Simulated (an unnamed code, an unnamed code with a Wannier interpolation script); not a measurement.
# From a coarse GW mesh to bands everywhere: PtSe2 (1T monolayer)

Aim: the G0W0 bands of PtSe2 (1T monolayer) along the symmetry lines, with the gap off the mesh.

Main program and level: unnamed code; PBEsol, Wannier functions and G0W0, plane waves, PAW.

**The experiments to reproduce.**

- Gap 1.9 ± 0.05 eV: quasiparticle gap from STS, domains aligned with graphene; scanning tunneling spectroscopy; 8.5 K; monolayer (MBE-grown monolayer on epitaxial bilayer graphene, twist angle near 0 deg) on bilayer graphene on SiC(0001) (“Angular dependence of the interlayer coupling at the interface between two dimensional materials 1T-PtSe2 and graphene”, 2023, arxiv:2311.08165).

- Gap 2 ± 0.1 eV: quasiparticle gap of the first layer from STS; scanning tunnelling spectroscopy; 77 K; monolayer (MBE-grown first layer on HOPG) on HOPG (“Precise Layer-Dependent Electronic Structure of MBE-Grown PtSe2”, 2021, arxiv:2105.03334).

- Gap 1.95 ± 0.05 eV: quasiparticle gap of 1 ML from STS, average over islands; scanning tunnelling spectroscopy; monolayer (MBE-grown monolayer islands on bilayer graphene) on bilayer graphene on SiC(0001) (“Atomic-layer controlled THz Spintronic emission from Epitaxially grown Two dimensional PtSe2/ferromagnet heterostructures”, 2023, arxiv:2305.06895).

## 1. The structure

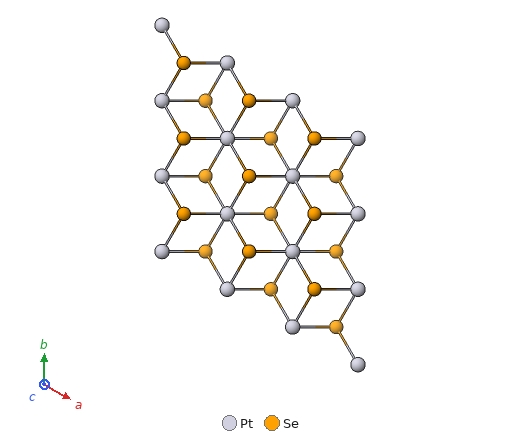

The cell as given, from above (platinum light grey, selenium orange). 3×3×1 cells are drawn. Some periodic images of atoms are drawn too.

The cell holds 3 atoms: 1 Pt and 2 Se. Its edges and angles: a = 3.703 Å, b = 3.703 Å, c = 28.400 Å, α = 90.0°, β = 90.0°, γ = 120.0°. Vacuum lies along c.

The structure was relaxed with PBEsol. The structure was generated from a model, not taken from a measurement. The runs that relaxed it are not among those shown. Spin-orbit coupling is left out unless a step names it. The default PAW set here is soft_2. Its files were made with PBE. The Coulomb interaction is cut off across the vacuum.

## 2. PBEsol bands

Levels along a band path, at the cheap level, show where the edges lie and whether the meshes to come will hold them.

This step: DFT, PBEsol, plane waves, PAW.

Contents of input.yaml:

```yaml
crystal:
  lattice:
    - [3.7030641636, 0.0, 0.0]
    - [-1.8515320818, 3.2069476375, 0.0]
    - [0.0, 0.0, 28.4]
  atoms:
    - { symbol: Pt, position: [0.0, 0.0, 0.5] }
    - { symbol: Se, position: [0.3333333333, 0.6666666667, 0.5455048101] }
    - { symbol: Se, position: [0.6666666667, 0.3333333333, 0.4544951899] }
  periodic: [true, true, false]
kpoints:
  mp_grid: { grid: [12, 12, 1] }
  band_path:
    path:
      - [0, 0, 0]
      - [0.5, 0, 0]
      - [0.3333333333333, 0.3333333333333, 0]
      - [0, 0, 0]
    npoints: 10
hamiltonian:
  xc: pbesol
scf:
  occupations: { method: fermi_dirac, width: 0.02 }
  n_extra_bands: 165
output:
  eigenvalues: true
  forces: true
  stress: true
  fatbands: true
  write_density: true
  write_potential: true
  elf: true
  volumetric_format: npy
```

On the command line:

```
$ dft run input.yaml --threads 12 --pin off --max-ram 27648MiB --backend cpu --events-out ev --progress --plain --runs-dir out
```

Numbers of over 12 decimals in the logs are rounded to 6 here.

The log of the run:

```text
scf.n_extra_bands = 165 over 25 filled bands (N_el = 50.0): the run solves 190 bands
Engine: dft, x86_64-unknown-linux-gnu
Pseudopotentials: kind: paw
Pseudopotential: Pt, paw, valence charge 18, recommended cutoff 420 eV (normal), Pt.paw
Pseudopotential: Se, paw, valence charge 16, recommended cutoff 420 eV (normal), Se.paw
Functional definition: PBEsol
  exchange = pbesol_x
  correlation = pbesol_c
Crystal: 3 atoms, lattice volume = 337.265 Å³
Basis set: ecut = 420 eV, 6635 PW (Γ), exchange–correlation on 50×50×384 points (8 copies of the dense FFT grid, shifted against one another)
Bands: 190, of which v1, the nominal top of the filled ones, is band 25 counted from 1 (24 counted from 0)
Symmetry: 12 space group operations
Space group: P-3m1 (ITA 164), of the structure as read, at distance tolerance 7.0e-5 Å
k-points: 19 of 144
Non-local potential: Pt, projectors of the file, l = 0: 3, l = 1: 2, l = 2: 2, l = 3: 1
Non-local potential: Se, projectors of the file, l = 0: 2, l = 1: 2, l = 2: 3, l = 3: 1
PAW form: soft (Blöchl's): semilocal exchange-correlation on the pseudo side does not see the compensation charge
PAW frozen core: Pt, regenerated for the run's functional, and the local potential with it (the file was generated under x = pbe(κ = 0.804, μ = 0.219515), c = pbe(β = 0.066725))
PAW frozen core: Se, regenerated for the run's functional, and the local potential with it (the file was generated under x = pbe(κ = 0.804, μ = 0.219515), c = pbe(β = 0.066725))
PAW one-centre angular grid: Pt, 590 points (default); XC on 64 Gauss nodes
PAW one-centre angular grid: Se, 590 points (default); XC on 64 Gauss nodes
Initial density: superposition of atomic densities (neutral atoms: chi_scale 0, normalization atom), corrected by the library's trained network
Initial wavefunctions: pseudopotential atomic-orbital guess
Functional: x = pbesol(κ = 0.804, μ = 0.123457), c = pbesol(β = 0.046)
SCF iter   1: F=—  HF=-23233.343964 eV  |F-HF|=—  |Δ(HF+E_count)|=         —  Δρ=1.54e-3  dr2=6.83e-3  ethr=1.77e-3  ⟨swp⟩=6.9  Hψ=20167  notcnv=0  defer=2539
preconditioner: auto → Resta (q_TF=auto, 1.985 Å⁻¹)  ε∞=1.1  [insulator: Δε(μ)=1.430 eV  Ē_g=31.080 eV  σ=0.020 eV  W_gap=1.00  n_scr=34 (ndim 8)  ℏωp=9.5 eV  f_vac=0.783  D(μ)=0.00/eV (n_scr^D=0)  ε∞_Penn≈1.1  vacuum switching on, ρ_ref=7.0e-2 e/Å³]
SCF iter   2: F=—  HF=-23233.341387 eV  |F-HF|=—  |Δ(HF+E_count)|=   2.58e-3  Δρ=8.24e-4  dr2=3.28e-3  ethr=1.37e-5  ⟨swp⟩=3.0  Hψ=4987  notcnv=0  defer=3016
SCF iter   3: F=—  HF=-23233.341389 eV  |F-HF|=—  |Δ(HF+E_count)|=   2.01e-6  Δρ=6.08e-4  dr2=1.85e-3  ethr=6.56e-6  ⟨swp⟩=3.0  Hψ=1056  notcnv=0  defer=3016
SCF iter   4: F=—  HF=-23233.341227 eV  |F-HF|=—  |Δ(HF+E_count)|=   1.63e-4  Δρ=2.51e-4  dr2=1.56e-4  ethr=3.71e-6  ⟨swp⟩=2.2  Hψ=876  notcnv=0  defer=3016
SCF iter   5: F=—  HF=-23233.341269 eV  |F-HF|=—  |Δ(HF+E_count)|=   4.25e-5  Δρ=8.91e-5  dr2=3.28e-5  ethr=3.11e-7  ⟨swp⟩=2.5  Hψ=957  notcnv=0  defer=3016
SCF iter   6: F=—  HF=-23233.341380 eV  |F-HF|=—  |Δ(HF+E_count)|=   1.10e-4  Δρ=1.77e-5  dr2=1.20e-6  ethr=6.55e-8  ⟨swp⟩=2.4  Hψ=1896  notcnv=0  defer=3016
SCF iter   7: F=-23233.341381 eV  HF=-23233.341381 eV  |F-HF|=1.34e-8  |Δ(HF+E_count)|=   9.16e-7  Δρ=2.47e-6  dr2=1.08e-8  ethr=2.00e-10  ⟨swp⟩=30.6  Hψ=51992  notcnv=0
SCF 1 converged in 7 iterations: F = -23233.341381 eV  dr2 = 1.08e-8
[...]
NSCF: frozen V_eff on 31 k-points
SCF converged after 7 iterations
Free energy (F): -23233.341381 eV
Harris-Foulkes:  -23233.341381 eV  (|F-HF|=1.34e-8)
Internal energy: -23233.341381 eV  (E = F + TS)
E sigma→0 (E₀):  -23233.341381 eV
Fermi energy:    -5.020848 eV
--- Per-component energies (eV) ---
  E_band       = -1852.813756
  E_kinetic    = 874.475305
  E_local      = -116974.903007  (includes V_loc(G=0)·N_el)
  E_nonlocal   = -981.596527
  E_hartree    = 57792.636987
  E_xc         = -466.703025
  E_vxc        = -498.165533  (∫ρ·V_xc dr)
  E_paw        = -13053.181847  (= ΣΔE_a)
  E_vpaw       = 142.104206  (= ΣTr[D̂ρ^β])
  E_aug_tail   = -0.000992  (compensation charges beyond the density's cutoff)
  E_ewald      = 49573.627844
  E_core_change = 2.303882  (= ΣΔE_core)
  E_smearing   = -0.000000  (= −TS)
  E_closure    = -0.000000  (closes the sum)
  Σ components = -23233.341381   (vs F -23233.341381, Δ=0.00e0)
--- Forces (eV/Å), atoms counted from 1 ---
  atom   1  Pt    -0.00000000    -0.00000000     0.00000000
  atom   2  Se    -0.00000000    -0.00000000     0.01858441
  atom   3  Se     0.00000000     0.00000000    -0.01858441
  max |Σ_I F_I| component: 2.31e-18 eV/Å
--- 2D stress c σ (N/m, compression-positive) ---
       -0.021411      -0.000000      -0.000000
       -0.000000      -0.021411      -0.000000
        0.000000       0.000000       0.000000
  P = ½ c Tr σ = -0.0214 N/m
--- Band table (eV; the first three rows and the last of 19) ---
  k-point 0: bands = [... 21 lower, -6.9583, -6.3524, -5.7442, -5.7442, -2.6483, -2.6483, -1.0969 (-1.0970°), -0.5033 (-0.5052°), ... 161 higher]
  k-point 1: bands = [... 21 lower, -7.2251, -6.2129, -5.7834, -5.7408, -3.1812, -2.7715, -0.8288 (-0.8292°), -0.2989 (-0.3043°), ... 161 higher]
  k-point 2: bands = [... 21 lower, -7.7120, -5.9521, -5.8910, -5.8173, -4.0508, -2.9906, -0.2714 (-0.2728°), 0.0178 (0.0113°), ... 161 higher]
  k-point 18: bands = [... 21 lower, -8.3445, -8.0433, -6.7202, -6.7202, -3.8920, -3.8920, 0.4876, 2.5059, ... 161 higher]
  ° read free of the cell's end (the report's vacuum.weakly_bound_levels)
```

Wall time 13 s (12 threads of Intel Xeon 6975P-C (Granite Rapids), shared host); peak memory 3.4 GiB.

Reading the cycles: dr2 is the Hartree energy of the density residual (eV), the measure of convergence; HF is the Harris–Foulkes estimate of the energy, which meets the free energy F at convergence.

This step gave:

```
filled bands         : 25
gap                  : 1.424 eV
valence top at       : k = (0.033, 0.033, 0.000)
conduction bottom at : k = (0.000, 0.250, 0.000)
least direct gap     : 1.591 eV
```

The gap is indirect, with the least direct gap 0.17 eV higher.

Electronic bands along the path, in eV, zero at the top of the highest nominally filled band:

| point | band 22 | band 23 | band 24 | band 25 | band 26 | band 27 | band 28 | band 29 |
| --- | --- | --- | --- | --- | --- | --- | --- | --- |
| Γ | -1.22 | -0.61 | 0.00 | 0.00 | 3.09 | 3.09 | 4.64 | 5.24 |
| M | -2.35 | -1.99 | -1.90 | -1.43 | 2.50 | 2.83 | 4.75 | 6.14 |
| K | -2.60 | -2.30 | -0.98 | -0.98 | 1.85 | 1.85 | 6.23 | 8.25 |
| Γ | -1.22 | -0.61 | 0.00 | 0.00 | 3.09 | 3.09 | 4.64 | 5.24 |

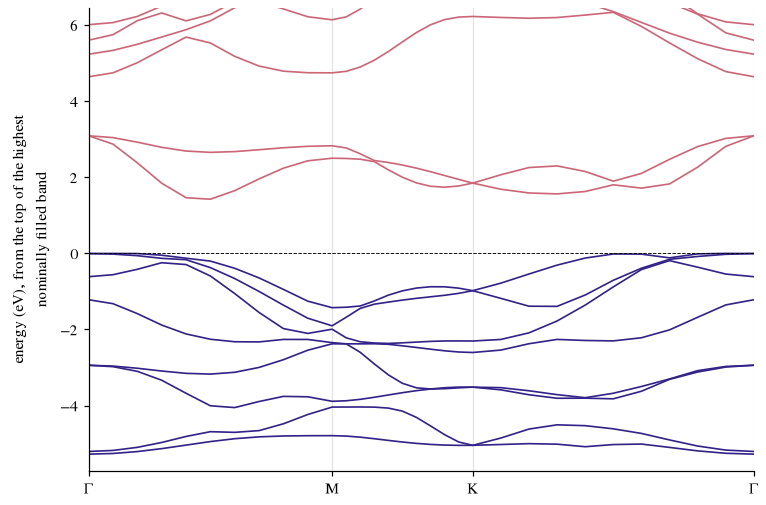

Electronic bands along the path; lines of filled and empty bands in two colours.

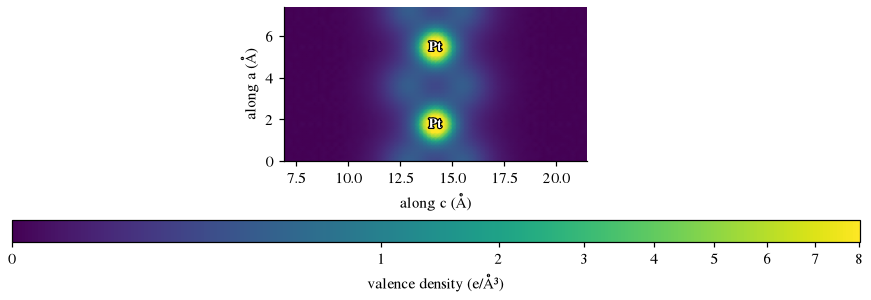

Valence density in the ca plane at fractional y = 0.000, with atoms of Pt within 0.2 Å of it. It is the smooth field of the valence electrons, not physical close to the nuclei. The map starts off the cell's origin, so that atoms lie inside it. The colour scale is stretched toward low values. The far vacuum is left out of the map.

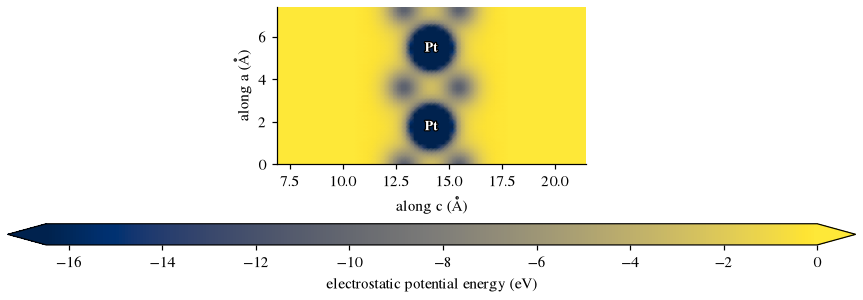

Electrostatic potential energy in the ca plane at fractional y = 0.000, with atoms of Pt within 0.2 Å of it. With pseudopotentials it is smooth inside the atoms' cores, unlike the true potential. The map starts off the cell's origin, so that atoms lie inside it. The far vacuum is left out of the map.

## 3. Wannier functions (Pt:5d Se:4p) on 24×24×1

Localised functions give a small Hamiltonian that interpolates between mesh points at no cost.

This step: maximally localised Wannier functions, PBEsol, plane waves, PAW.

input.yaml, the sections that differ from step 2:

```yaml
kpoints:
  mp_grid: { grid: [12, 12, 1] }
scf:
  occupations: { method: fixed }
  n_extra_bands: 165
output:
  wannier:
    kmesh: [24, 24, 1]
    projections: [{ species: Pt, l: d, shell: 5 }, { species: Se, l: p, shell: 4 }]
    minimise: true
    write_hr: true
    seedname: w
    conv_tol: 1.0e-07
    max_iter: 4000
    disentanglement:
      window: [-12.18, -0.82]
      frozen_window: [-12.18, -3.82]
      conv_tol: 1.0e-08
# crystal, hamiltonian: as in step 2
```

The log of the run:

```text
[...]
Crystal: 3 atoms, lattice volume = 337.265 Å³
Basis set: ecut = 420 eV, 6635 PW (Γ)
Bands: 190, of which v1, the nominal top of the filled ones, is band 25 counted from 1 (24 counted from 0)
Symmetry: 12 space group operations
[...]
k-points: 19 of 144
[...]
SCF iter   1: F=—  HF=-23233.343956 eV  |F-HF|=—  |Δ(HF+E_count)|=         —  Δρ=1.54e-3  dr2=6.87e-3  ethr=1.77e-3  ⟨swp⟩=5.0  Hψ=12625  notcnv=0  defer=3084
[...]
SCF iter   7: F=-23233.341398 eV  HF=-23233.341398 eV  |F-HF|=1.71e-9  |Δ(HF+E_count)|=   1.01e-6  Δρ=2.64e-6  dr2=1.86e-8  ethr=2.00e-10  ⟨swp⟩=21.8  Hψ=52590  notcnv=0
SCF 1 converged in 7 iterations: F = -23233.341398 eV  dr2 = 1.86e-8
[...]
NSCF: frozen V_eff on 64 k-points
the Wannier pass solved 64 of the 576 points of its mesh, and has the states at the others by symmetry: states obtained by the crystal's operations at points that were solved too leave a residual of 8.95e-13 eV (read by the count's bands and the next), within 1.11e-5 eV
SCF converged after 7 iterations
Free energy (F): -23233.341398 eV
[...]
Internal energy: -23233.341398 eV  (E = F + TS)
E sigma→0 (E₀):  -23233.341398 eV
Fermi energy:    -5.740785 eV
[...]
--- Band table (eV; the first three rows and the last of 19) ---
  k-point 0: bands = [... 21 lower, -6.9583, -6.3524, -5.7442, -5.7442, -2.6484, -2.6484, -1.0961 (-1.0963°), -0.5032 (-0.5052°), ... 161 higher]
  k-point 1: bands = [... 21 lower, -7.2252, -6.2130, -5.7834, -5.7408, -3.1812, -2.7716, -0.8279 (-0.8283°), -0.2993 (-0.3052°), ... 161 higher]
  k-point 2: bands = [... 21 lower, -7.7120, -5.9521, -5.8910, -5.8174, -4.0508, -2.9907, -0.2706 (-0.2721°), 0.0173 (0.0102°), ... 161 higher]
  k-point 18: bands = [... 21 lower, -8.3446, -8.0433, -6.7202, -6.7202, -3.8921, -3.8921, 0.4875, 2.5060, ... 161 higher]
  ° read free of the cell's end (the report's vacuum.weakly_bound_levels)
  °? not known for the slab's own: over its row's bound_up_to_ev there, or no deeper under its free states than its continued_xc_part_ev in size
Wannier search: line search 1 of at most 4000: gauge-dependent spread (as the search counts it) 0.8702113 Å², largest recent change 2.4e-1 Å² and fall left 1.3e-5 Å² against conv_tol 1.0e-7 Å², 0 stops escaped
```

Wall time 50 s (12 threads); peak memory 13 GiB; 9 min of CPU time.

This step gave:

```yaml
gauge_invariant_spread: 19.09 Å²
diagonal_spread: 0.009725 Å²
off_diagonal_spread: 0.8598 Å²
total_spread: 19.96 Å²
least_projectability: 0.6425
localisation_steps: 30
disentanglement_steps: 53
r_m_s_interpolation_error: 4.14e-5 eV
r_m_s_error_near_the_gap: 3.48e-5 eV
```

Near the gap the model misses directly solved bands by 0.0 meV r.m.s. and by 0 meV at most in the window tested. This tests the starting bands, not the corrections carried with them.

Wannier functions, by row:

| function | x (Å) | y (Å) | z (Å) | spread (Å²) | nearest atom | distance (Å) |
| --- | --- | --- | --- | --- | --- | --- |
| 1 | 0 | 0 | 14.2 | 1.057 | Pt1 | 0 |
| 2 | 0 | 0 | 14.2 | 1.489 | Pt1 | 0 |
| 3 | 0 | 0 | 14.2 | 1.489 | Pt1 | 0 |
| 4 | 0 | 0 | 14.2 | 1.193 | Pt1 | 0 |
| 5 | 0 | 0 | 14.2 | 1.193 | Pt1 | 0 |
| 6 | 0 | 2.138 | 15.58 | 2.05 | Se2 | 0.087 |
| 7 | 0.045 | 2.195 | 15.38 | 2.361 | Se2 | 0.136 |
| 8 | -0.045 | 2.081 | 15.38 | 2.361 | Se2 | 0.136 |
| 9 | 1.852 | 1.069 | 12.82 | 2.05 | Se3 | 0.087 |
| 10 | 1.881 | 1.002 | 13.02 | 2.361 | Se3 | 0.136 |
| 11 | 1.822 | 1.136 | 13.02 | 2.361 | Se3 | 0.136 |

Frozen up to 1.92 eV; above it the model need not follow the bands. Electronic bands along the path, in eV, zero at the valence-band top:

| point | band 22 | band 23 | band 24 | band 25 | band 26 | band 27 |
| --- | --- | --- | --- | --- | --- | --- |
| Γ | -1.22 | -0.61 | 0.00 | 0.00 | 3.09 | 3.09 |
| M | -2.35 | -1.99 | -1.90 | -1.43 | 2.50 | 2.83 |
| K | -2.60 | -2.30 | -0.98 | -0.98 | 1.85 | 1.85 |
| Γ | -1.22 | -0.61 | 0.00 | 0.00 | 3.09 | 3.09 |

The same for Kohn-Sham, solved directly:

| point | band 22 | band 23 | band 24 | band 25 | band 26 | band 27 |
| --- | --- | --- | --- | --- | --- | --- |
| Γ | -1.22 | -0.61 | 0.00 | 0.00 | 3.09 | 3.09 |
| M | -2.35 | -1.99 | -1.90 | -1.43 | 2.50 | 2.83 |
| K | -2.60 | -2.30 | -0.98 | -0.98 | 1.85 | 1.85 |
| Γ | -1.22 | -0.61 | 0.00 | 0.00 | 3.09 | 3.09 |

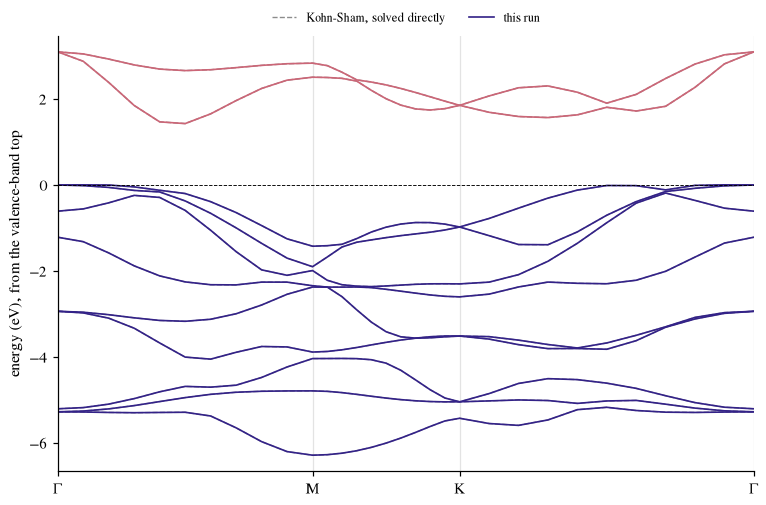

Electronic bands along the path; lines of filled and empty bands in two colours; dashed: Kohn-Sham, solved directly.

[end of part 1 of 2]

[Paths, hosts, dates, memory and timing lines, banners, echoed tables and standing remarks are left out of the program output.]

[Logs are printed without paths, hosts, clocks, repeated set-up lines and the standing remarks that a program may print on its own settings, such as how far it seeks lower states.]

[Runs of the session that timed out or met a known fault of the program may be left out.]

[Hosts, paths, dates, database ids (printed as entryN), source tags and the programs' standing remarks are cut or masked in the printed files.]
